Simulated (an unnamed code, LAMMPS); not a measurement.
# A frame of liquid 96GeO2-4CaO (mol %) from 2500 K, run at 300 K (71 atoms): a short ab initio trajectory

Aim: follow a frame of liquid 96GeO2-4CaO (mol %) from 2500 K, run at 300 K (71 atoms) for a short time with forces from DFT, then look at structure and electrons in the last frame.

Program: the unnamed code. Level of theory: Kohn-Sham DFT, LDA, PAW (set soft_2), plane waves. Results are calculated unless marked as measured.

### Step 1. Set-up

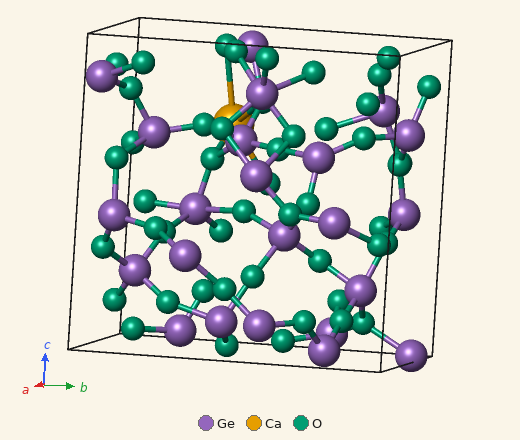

Start, viewed slightly off an axis; germanium purple, calcium orange, oxygen teal. Bonds to atoms that aren't drawn are left out. Some periodic images of atoms are drawn too.

The cell holds 71 atoms: 23 Ge, 1 Ca and 47 O. Its edges and angles: a = 10.367 Å, b = 10.367 Å, c = 10.367 Å, α = 90.0°, β = 90.0°, γ = 90.0°. 71 atoms (23 Ge, 1 Ca, 47 O) placed at random at 3.67 g/cm³, melted at 4000 K for 10 ps at fixed volume with the Morse and Coulomb pair potential with partial charges (Pedone, Malavasi, Menziani, Cormack and Segre, J. Phys. Chem. B 110, 11780 (2006)). Snapshot at the end of a hold of 10 ps at 2500 K and fixed volume.

What the set-up can't give: The starting topology of bonds comes from the classical model. The cell was made at 2500 K but the dynamics is set to 300 K: the trajectory isn't one at 2500 K. The Brillouin zone is sampled at Γ only, in a cell whose shortest periodic width is 10 Å.

### Step 2. How the cell was made

A classical potential supplies the starting structure, since it reaches far longer times than DFT.

This step: classical MD, Morse and Coulomb pair potential with partial charges (Pedone, Malavasi, Menziani, Cormack and Segre, J. Phys. Chem. B 110, 11780 (2006)) (LAMMPS 22 Jul 2025 - Update 4).

in.lmp

```
# melt-quench of Ge23Ca1O47
units metal
atom_style charge
boundary p p p
region box block 0 10.3670 0 10.3670 0 10.3670
create_box 3 box
mass 1 72.6300   # Ge
mass 2 40.0780   # Ca
mass 3 15.9990   # O
create_atoms 1 random 23 10907 NULL overlap 1.5 maxtry 2000
create_atoms 2 random 1 10914 NULL overlap 1.5 maxtry 2000
create_atoms 3 random 47 10921 NULL overlap 1.5 maxtry 2000
pair_style hybrid/overlay pedone 5.5 coul/long 8.0
pair_coeff * * coul/long
pair_coeff 1 3 pedone 0.158118 2.294230 2.261313 5   # Ge-O
pair_coeff 2 3 pedone 0.030211 2.241334 2.923245 5   # Ca-O
pair_coeff 3 3 pedone 0.042395 1.379316 3.618701 22   # O-O
set type 1 charge 2.4
set type 2 charge 1.2
set type 3 charge -1.2
kspace_style pppm 1.0e-4
neigh_modify delay 0 every 1 check yes
thermo_style custom step time temp pe press density
thermo_modify norm yes
timestep 0.002
thermo 100
min_style cg
minimize 1e-4 1e-4 200 2000
reset_timestep 0
velocity all create 4000 10908 mom yes dist gaussian
fix lim all nve/limit 0.05
fix lan all langevin 4000 4000 0.2 10909 zero yes
thermo 500
run 1000 post no
# [... 19 lines left out ...]
fix md all nvt temp 2500 300 0.2
run 2200 post no
unfix md
thermo 1666
fix md all npt temp 300 300 0.2 iso 0 0 2
run 5000 post no
unfix md
write_dump all custom glass.dump id type xs ys zs modify sort id
```

Command:

```
> lmp -in in.lmp -log none -nocite
```

What it wrote:

```text
LAMMPS (22 Jul 2025 - Update 4)
Created orthogonal box = (0 0 0) to (10.367 10.367 10.367)
Created 23 atoms
Created 1 atoms
Created 47 atoms
PPPM initialization ...
  G vector (1/distance) = 0.38699693
  grid = 12 12 12
  estimated relative force accuracy = 4.9263844e-05
   Step          Time           Temp          PotEng         Press         Density
         0   0              0             -4.3097471      439975.64      3.6700308
        98   0.196          0             -16.105492     -9753.6938      3.6700308
Minimization stats:
  Stopping criterion = energy tolerance
  Energy initial, next-to-last, final =
     -4.30974709674519  -16.1041664398941  -16.1054918036495
  Force two-norm initial, final = 236.86688 1.5294573
  Iterations, force evaluations = 98 127
   Step          Time           Temp          PotEng         Press         Density
         0   0              4000          -16.105492      24942.551      3.6700308
       500   1              1900.8821     -15.894173     -4830.9775      3.6700308
      1000   2              1845.6841     -15.900316     -6544.4535      3.6700308
   Step          Time           Temp          PotEng         Press         Density
[... 2 lines left out ...]
      2499   4.998          4185.3967     -15.515862     -7350.738       3.6700308
      3332   6.664          4663.9267     -15.555698     -2178.6202      3.6700308
      4165   8.33           4404.8854     -15.601141     -29340.846      3.6700308
      4998   9.996          4983.4483     -15.711247      290.69364      3.6700308
      5831   11.662         4291.8752     -15.347091     -7569.5801      3.6700308
[... 1 line left out ...]
   Step          Time           Temp          PotEng         Press         Density
[... 5 lines left out ...]
   Step          Time           Temp          PotEng         Press         Density
[... 6 lines left out ...]
== T2500: mean square displacement over the hold 5.51 A^2
   Step          Time           Temp          PotEng         Press         Density
[... 12 lines left out ...]
   Step          Time           Temp          PotEng         Press         Density
[... 1 line left out ...]
     18326   36.652         362.87242     -16.229589     -3596.0794      3.601235
     19992   39.984         326.66851     -16.237525     -7544.9329      3.579861
     21658   43.316         291.17409     -16.243544      1412.4387      3.6089655
     23200   46.4           276.02325     -16.233689     -3847.634       3.5727051
```

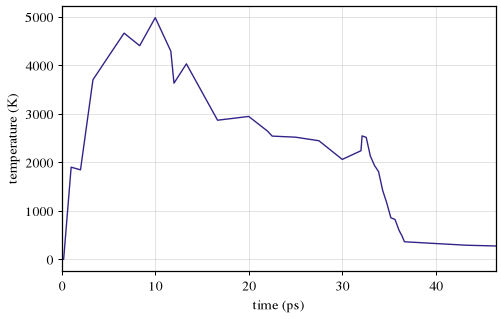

Temperature, plotted against time.

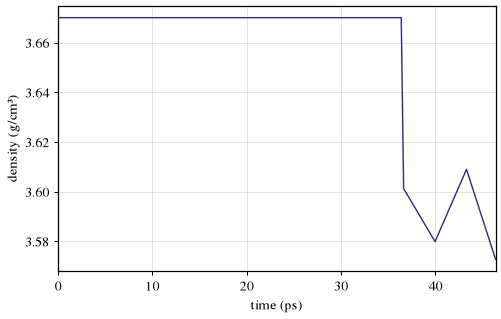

Density against time.

### Step 3. Dynamics started at 300 K

A Langevin thermostat couples each atom to a heat bath, at the price of damped dynamics. The time step is 1.0 fs.

input.yaml

```yaml
crystal:
  lattice:
    - [10.367, 0.0, 0.0]
    - [0.0, 10.367, 0.0]
    - [0.0, 0.0, 10.367]
  atoms:
    - { symbol: Ge, position: [0.58961, 0.69418, 0.63574] }
    - { symbol: Ge, position: [0.50017, 0.58525, 0.3783] }
    - { symbol: Ge, position: [0.05557, 0.20063, 0.02724] }
    - { symbol: Ge, position: [0.77875, 0.08421, 0.42096] }
    - { symbol: Ge, position: [0.54075, 0.12326, 0.23694] }
    - { symbol: Ge, position: [0.03798, 0.80261, 0.76363] }
    - { symbol: Ge, position: [0.29327, 0.41297, 0.95233] }
    - { symbol: Ge, position: [0.41914, 0.41662, 0.66169] }
    - { symbol: Ge, position: [0.20401, 0.70894, 0.06211] }
    - { symbol: Ge, position: [0.44057, 0.9523, 0.7176] }
    - { symbol: Ge, position: [0.91956, 0.5917, 0.11374] }
    - { symbol: Ge, position: [0.32491, 0.98588, 0.01739] }
    - { symbol: Ge, position: [0.60977, 0.41931, 0.09862] }
    - { symbol: Ge, position: [0.82409, 0.02521, 0.85785] }
    - { symbol: Ge, position: [0.28369, 0.92824, 0.45734] }
    - { symbol: Ge, position: [0.62632, 0.17072, 0.68122] }
    - { symbol: Ge, position: [0.43624, 0.82934, 0.21729] }
    - { symbol: Ge, position: [0.70464, 0.76846, 0.03681] }
    - { symbol: Ge, position: [0.30564, 0.26576, 0.42977] }
    - { symbol: Ge, position: [0.93773, 0.55582, 0.58618] }
    - { symbol: Ge, position: [0.80666, 0.53624, 0.83843] }
    - { symbol: Ge, position: [0.97851, 0.35137, 0.32124] }
    - { symbol: Ge, position: [0.9766, 0.8193, 0.45751] }
    - { symbol: Ca, position: [0.10328, 0.33761, 0.6921] }
    - { symbol: O, position: [0.25607, 0.56276, 0.03074] }
    - { symbol: O, position: [0.73579, 0.9208, 0.97597] }
    - { symbol: O, position: [0.39253, 0.99984, 0.87229] }
    - { symbol: O, position: [0.01543, 0.44632, 0.50784] }
    - { symbol: O, position: [0.18079, 0.33134, 0.35884] }
    - { symbol: O, position: [0.43135, 0.0465, 0.13267] }
    - { symbol: O, position: [0.58119, 0.32125, 0.71389] }
    - { symbol: O, position: [0.62972, 0.67563, 0.48968] }
    - { symbol: O, position: [0.77082, 0.07962, 0.60165] }
    - { symbol: O, position: [0.68299, 0.09671, 0.81854] }
    - { symbol: O, position: [0.17738, 0.31205, 0.94294] }
    - { symbol: O, position: [0.39826, 0.68762, 0.29994] }
    - { symbol: O, position: [0.50425, 0.5502, 0.64804] }
    - { symbol: O, position: [0.32419, 0.90989, 0.61615] }
    - { symbol: O, position: [0.60961, 0.24538, 0.14899] }
    - { symbol: O, position: [0.18526, 0.8059, 0.88597] }
    - { symbol: O, position: [0.15865, 0.8362, 0.40291] }
    - { symbol: O, position: [0.41209, 0.89738, 0.37158] }
    - { symbol: O, position: [0.68654, 0.67681, 0.90925] }
    - { symbol: O, position: [0.30023, 0.82115, 0.10828] }
    - { symbol: O, position: [0.94141, 0.89766, 0.8379] }
    - { symbol: O, position: [0.50157, 0.08446, 0.6369] }
    - { symbol: O, position: [0.85158, 0.2312, 0.3938] }
    - { symbol: O, position: [0.58675, 0.50686, 0.24649] }
    - { symbol: O, position: [0.92537, 0.66887, 0.47162] }
    - { symbol: O, position: [0.45134, 0.41608, 0.01677] }
    - { symbol: O, position: [0.33395, 0.46301, 0.78348] }
    - { symbol: O, position: [0.45712, 0.19427, 0.35982] }
    - { symbol: O, position: [0.01705, 0.26126, 0.15478] }
    - { symbol: O, position: [0.53115, 0.82451, 0.70395] }
    - { symbol: O, position: [0.41474, 0.43828, 0.43973] }
    - { symbol: O, position: [0.70721, 0.42809, 0.95992] }
    - { symbol: O, position: [0.87506, 0.42675, 0.72361] }
    - { symbol: O, position: [0.31476, 0.31103, 0.59178] }
    - { symbol: O, position: [0.25831, 0.09653, 0.43882] }
    - { symbol: O, position: [0.5628, 0.79473, 0.12532] }
    - { symbol: O, position: [0.01014, 0.86157, 0.60154] }
    - { symbol: O, position: [0.80462, 0.64497, 0.71166] }
    - { symbol: O, position: [0.66654, 0.03672, 0.31125] }
    - { symbol: O, position: [0.06618, 0.70338, 0.15638] }
    - { symbol: O, position: [0.92406, 0.17024, 0.91699] }
    - { symbol: O, position: [0.92844, 0.56502, 0.958] }
    - { symbol: O, position: [0.90769, 0.47184, 0.22055] }
    - { symbol: O, position: [0.82314, 0.71782, 0.13018] }
    - { symbol: O, position: [0.15498, 0.06585, 0.02894] }
    - { symbol: O, position: [0.06671, 0.62822, 0.69596] }
    - { symbol: O, position: [0.86853, 0.94863, 0.39238] }
kpoints:
  mp_grid: { grid: [1, 1, 1] }
hamiltonian:
  xc: lda
scf:
  occupations: { method: fixed }
output:
  forces: true
md:
  timestep: 1.0
  n_steps: 217
  ensemble: nvt_langevin
  temperature: 300
  initial_velocities: maxwell_boltzmann
  seed: 5281
```

Command:

```
> dft run input.yaml --threads 4 --pin off --max-ram 8192MiB --backend cpu --events-out ev --progress --plain --runs-dir out
```

What it wrote:

```text
Warning: md: disabling space-group detection — thermal motion breaks the input geometry's symmetry, so no spatial operation reduces the k-mesh or symmetrises the density; time reversal is kept, so that k and −k are solved as one point where they differ and the mesh holds both, and exact exchange and, on two spinor components, a DFT+U term hold to it where the run has them: [...]
Engine: dft, aarch64-unknown-linux-gnu
Pseudopotentials: kind: paw
Pseudopotential: Ge, paw, valence charge 14, recommended cutoff 420 eV (normal), Ge.paw
Pseudopotential: Ca, paw, valence charge 10, recommended cutoff 420 eV (normal), Ca.paw
Pseudopotential: O, paw, valence charge 6, recommended cutoff 420 eV (normal), O.paw
[... 3 lines on functional and potentials left out ...]
Crystal: 71 atoms, lattice volume = 1114.190 Å³
Basis set: ecut = 420 eV, 21879 PW (Γ)
Bands: 378, of which v1, the nominal top of the filled ones, is band 307 counted from 1 (306 counted from 0)
Symmetry: 1 space group operations
k-points: 1
[... 10 lines on functional and potentials left out ...]
Initial density: superposition of atomic densities (neutral atoms: chi_scale 0, normalization atom), corrected by the library's trained network
Initial wavefunctions: pseudopotential atomic-orbital guess
Functional: x = slater, c = lda
SCF iter   1: F=—  HF=-124798.851448 eV  |F-HF|=—  |Δ(HF+E_count)|=         —  Δρ=1.50e-2  dr2=2.30e0  ethr=1.77e-3  ⟨swp⟩=5.0  Hψ=1170  notcnv=0  defer=69
preconditioner: auto → Resta (q_TF=auto, 2.470 Å⁻¹)  ε∞=2.9  [insulator: Δε(μ)=0.368 eV  Ē_g=20.104 eV  n_scr=256 (ndim 8)  ℏωp=27.5 eV  f_vac=0.265  ε∞_Penn≈2.9]
SCF iter   2: F=—  HF=-124798.248825 eV  |F-HF|=—  |Δ(HF+E_count)|=   6.03e-1  Δρ=4.93e-3  dr2=1.50e-1  ethr=3.75e-4  ⟨swp⟩=2.0  Hψ=570  notcnv=0  defer=69
SCF iter   3: F=—  HF=-124798.211826 eV  |F-HF|=—  |Δ(HF+E_count)|=   3.70e-2  Δρ=2.06e-3  dr2=4.05e-2  ethr=2.44e-5  ⟨swp⟩=2.0  Hψ=478  notcnv=0  defer=69
SCF iter   4: F=—  HF=-124798.204837 eV  |F-HF|=—  |Δ(HF+E_count)|=   6.99e-3  Δρ=1.29e-3  dr2=1.81e-2  ethr=6.59e-6  ⟨swp⟩=2.0  Hψ=467  notcnv=0  defer=69
SCF iter   5: F=—  HF=-124798.200979 eV  |F-HF|=—  |Δ(HF+E_count)|=   3.86e-3  Δρ=3.05e-4  dr2=1.30e-3  ethr=2.94e-6  ⟨swp⟩=2.0  Hψ=458  notcnv=0  defer=69
SCF iter   6: F=—  HF=-124798.200895 eV  |F-HF|=—  |Δ(HF+E_count)|=   8.41e-5  Δρ=1.43e-4  dr2=2.96e-4  ethr=2.12e-7  ⟨swp⟩=2.0  Hψ=471  notcnv=0  defer=68
SCF iter   7: F=—  HF=-124798.200918 eV  |F-HF|=—  |Δ(HF+E_count)|=   2.31e-5  Δρ=7.83e-5  dr2=7.61e-5  ethr=4.82e-8  ⟨swp⟩=2.0  Hψ=462  notcnv=0  defer=67
SCF iter   8: F=—  HF=-124798.200948 eV  |F-HF|=—  |Δ(HF+E_count)|=   2.94e-5  Δρ=2.94e-5  dr2=1.05e-5  ethr=1.24e-8  ⟨swp⟩=2.0  Hψ=460  notcnv=0  defer=67
SCF iter   9: F=—  HF=-124798.202305 eV  |F-HF|=—  |Δ(HF+E_count)|=   1.36e-3  Δρ=1.54e-5  dr2=2.97e-6  ethr=1.71e-9  ⟨swp⟩=2.0  Hψ=527  notcnv=0  defer=67
SCF iter  10: F=—  HF=-124798.202306 eV  |F-HF|=—  |Δ(HF+E_count)|=   1.01e-6  Δρ=7.69e-6  dr2=7.92e-7  ethr=4.83e-10  ⟨swp⟩=2.0  Hψ=460  notcnv=0  defer=67
SCF iter  11: F=—  HF=-124798.202306 eV  |F-HF|=—  |Δ(HF+E_count)|=   5.59e-7  Δρ=3.77e-6  dr2=1.97e-7  ethr=1.29e-10  ⟨swp⟩=2.0  Hψ=502  notcnv=0  defer=67
SCF iter  12: F=-124798.202306 eV  HF=-124798.202306 eV  |F-HF|=1.55e-8  |Δ(HF+E_count)|=   9.95e-8  Δρ=1.74e-6  dr2=4.23e-8  ethr=1.16e-11  ⟨swp⟩=4.0  Hψ=1103  notcnv=0
SCF 1 converged in 12 iterations: F = -124798.202306 eV  dr2 = 4.23e-8
  greatest PAW one-centre occupation: 0.999 electrons in one spin orbital (limit 2), on the Ge atom at site 20 (counted from 0), in its partial waves of l = 2
md step     0: t =     0.00 fs  T =   295.8 K  F+E_penalty+E_count = -124798.20230630 eV  E_kin = 2.714460 eV  (12 SCF iters)
[...]
md step     1: t =     1.00 fs  T =   305.4 K  F+E_penalty+E_count = -124798.24855709 eV  E_kin = 2.802613 eV  (9 SCF iters)
[...]
md step     2: t =     2.00 fs  T =   368.0 K  F+E_penalty+E_count = -124798.76097555 eV  E_kin = 3.377244 eV  (9 SCF iters)
md step     3: t =     3.00 fs  T =   468.0 K  F+E_penalty+E_count = -124799.67753617 eV  E_kin = 4.294914 eV  (9 SCF iters)
md step     4: t =     4.00 fs  T =   616.6 K  F+E_penalty+E_count = -124800.91549854 eV  E_kin = 5.658997 eV  (9 SCF iters)
md step     5: t =     5.00 fs  T =   761.3 K  F+E_penalty+E_count = -124802.33353409 eV  E_kin = 6.986624 eV  (6 SCF iters)
md step     6: t =     6.00 fs  T =   910.9 K  F+E_penalty+E_count = -124803.78614588 eV  E_kin = 8.359882 eV  (6 SCF iters)
md step     7: t =     7.00 fs  T =  1039.1 K  F+E_penalty+E_count = -124805.16582748 eV  E_kin = 9.536468 eV  (6 SCF iters)
md step     8: t =     8.00 fs  T =  1148.4 K  F+E_penalty+E_count = -124806.39074970 eV  E_kin = 10.539719 eV  (6 SCF iters)
md step     9: t =     9.00 fs  T =  1223.2 K  F+E_penalty+E_count = -124807.41591923 eV  E_kin = 11.226019 eV  (6 SCF iters)
md step    10: t =    10.00 fs  T =  1288.2 K  F+E_penalty+E_count = -124808.22738209 eV  E_kin = 11.822572 eV  (10 SCF iters)
md step    11: t =    11.00 fs  T =  1327.5 K  F+E_penalty+E_count = -124808.82664017 eV  E_kin = 12.182964 eV  (6 SCF iters)
md step    12: t =    12.00 fs  T =  1338.1 K  F+E_penalty+E_count = -124809.23129741 eV  E_kin = 12.280270 eV  (6 SCF iters)
md step    13: t =    13.00 fs  T =  1358.4 K  F+E_penalty+E_count = -124809.46984785 eV  E_kin = 12.466765 eV  (6 SCF iters)
md step    14: t =    14.00 fs  T =  1362.2 K  F+E_penalty+E_count = -124809.57651562 eV  E_kin = 12.501108 eV  (6 SCF iters)
md step    15: t =    15.00 fs  T =  1352.6 K  F+E_penalty+E_count = -124809.58053547 eV  E_kin = 12.413628 eV  (6 SCF iters)
md step    16: t =    16.00 fs  T =  1327.7 K  F+E_penalty+E_count = -124809.50967050 eV  E_kin = 12.185236 eV  (6 SCF iters)
md step    17: t =    17.00 fs  T =  1291.7 K  F+E_penalty+E_count = -124809.41314731 eV  E_kin = 11.854208 eV  (7 SCF iters)
md step    18: t =    18.00 fs  T =  1267.4 K  F+E_penalty+E_count = -124809.33073125 eV  E_kin = 11.631418 eV  (6 SCF iters)
md step    19: t =    19.00 fs  T =  1255.1 K  F+E_penalty+E_count = -124809.27120471 eV  E_kin = 11.518390 eV  (6 SCF iters)
md step    20: t =    20.00 fs  T =  1247.4 K  F+E_penalty+E_count = -124809.25864183 eV  E_kin = 11.447592 eV  (11 SCF iters)
md step    21: t =    21.00 fs  T =  1240.2 K  F+E_penalty+E_count = -124809.31242804 eV  E_kin = 11.381824 eV  (6 SCF iters)
md step    22: t =    22.00 fs  T =  1226.1 K  F+E_penalty+E_count = -124809.43696721 eV  E_kin = 11.252280 eV  (7 SCF iters)
md step    23: t =    23.00 fs  T =  1232.5 K  F+E_penalty+E_count = -124809.62350941 eV  E_kin = 11.310927 eV  (6 SCF iters)
[...]
md step   210: t =   210.00 fs  T =   436.8 K  F+E_penalty+E_count = -124818.87466742 eV  E_kin = 4.008266 eV  (8 SCF iters)
md step   211: t =   211.00 fs  T =   432.7 K  F+E_penalty+E_count = -124818.82962235 eV  E_kin = 3.970914 eV  (6 SCF iters)
md step   212: t =   212.00 fs  T =   423.6 K  F+E_penalty+E_count = -124818.79244737 eV  E_kin = 3.887563 eV  (6 SCF iters)
md step   213: t =   213.00 fs  T =   421.8 K  F+E_penalty+E_count = -124818.77265546 eV  E_kin = 3.871302 eV  (6 SCF iters)
md step   214: t =   214.00 fs  T =   419.7 K  F+E_penalty+E_count = -124818.78537563 eV  E_kin = 3.851472 eV  (5 SCF iters)
md step   215: t =   215.00 fs  T =   417.5 K  F+E_penalty+E_count = -124818.83150310 eV  E_kin = 3.831844 eV  (6 SCF iters)
md step   216: t =   216.00 fs  T =   430.4 K  F+E_penalty+E_count = -124818.90634262 eV  E_kin = 3.950024 eV  (6 SCF iters)
[...]
md step   217: t =   217.00 fs  T =   437.3 K  F+E_penalty+E_count = -124819.00470698 eV  E_kin = 4.013620 eV  (8 SCF iters)
SCF converged after 8 iterations
Free energy (F): -124819.004707 eV
Harris-Foulkes:  -124819.004707 eV  (|F-HF|=1.78e-8)
Internal energy: -124819.004707 eV  (E = F + TS)
E sigma→0 (E₀):  -124819.004707 eV
Fermi energy:    3.416944 eV
--- Per-component energies (eV) ---
  E_band       = -6549.854014
  E_kinetic    = 11026.168897
  E_local      = -96148.998059  (includes V_loc(G=0)·N_el)
  E_nonlocal   = 12293.159532
  E_hartree    = 40807.016848
  E_xc         = -5209.556553
  E_vxc        = -5976.244421  (∫ρ·V_xc dr)
  E_paw        = -52552.500663  (= ΣΔE_a)
  E_vpaw       = -9358.103383  (= ΣTr[D̂ρ^β])
  E_aug_tail   = 0.125096  (compensation charges beyond the density's cutoff)
  E_ewald      = -35083.149783
  E_core_change = 48.729979  (= ΣΔE_core)
  E_smearing   = -0.000000  (= −TS)
  E_closure    = 0.000000  (closes the sum)
  Σ components = -124819.004707   (vs F -124819.004707, Δ=0.00e0)
--- Forces (eV/Å), atoms counted from 1 ---
  atom   1  Ge     2.24156590     0.57727675    -2.41749751
  atom   2  Ge    -1.42263648     1.16212529     0.25824257
  atom   3  Ge     0.33391041     1.03469434    -1.13456355
  atom   4  Ge     1.02747169     1.71378202    -0.57928857
  atom   5  Ge    -0.56752488     1.21971295     0.17421489
  atom   6  Ge     0.42813188    -1.34210158    -0.95648813
  atom   7  Ge     1.36653307    -0.43369594     0.24369178
  atom   8  Ge     0.67631444    -0.17141126     1.19957958
  atom   9  Ge     0.85592195    -1.04899736    -1.52719837
  atom  10  Ge     2.55711792     1.28399247     1.14800118
  atom  11  Ge    -0.16396980     1.87885690     0.87071406
  atom  12  Ge    -1.54658189    -0.70632244    -0.57609119
  atom  13  Ge    -1.07651194    -0.97606930     0.64849381
  atom  14  Ge    -2.18872798     0.19331049     0.84694508
[...]
atom  70  O     -0.44234863     0.86180401     0.10081975
  atom  71  O      0.65956026    -0.55866814     0.49314701
  max |Σ_I F_I| component: 1.91e-4 eV/Å
--- MD trajectory: 217 steps, t = 0.0 → 217.0 fs ---
  final state: T = 437.3 K   F+E_penalty+E_count = -124819.00470698 eV   E_kin = 4.013620 eV
```

It took 29 min on 4 threads of Arm Neoverse V1, shared host; peak memory 1.4 GiB.

The program notes that it switched symmetry off.

(Part 1 of 3 ends here.)

[Logs are printed without paths, hosts, clocks, repeated set-up lines and the standing remarks that a program may print on its own settings, such as how far it seeks lower states.]

[Hosts, paths, dates, database ids (printed as entryN), source tags and the programs' standing remarks are cut or masked in the printed files.]
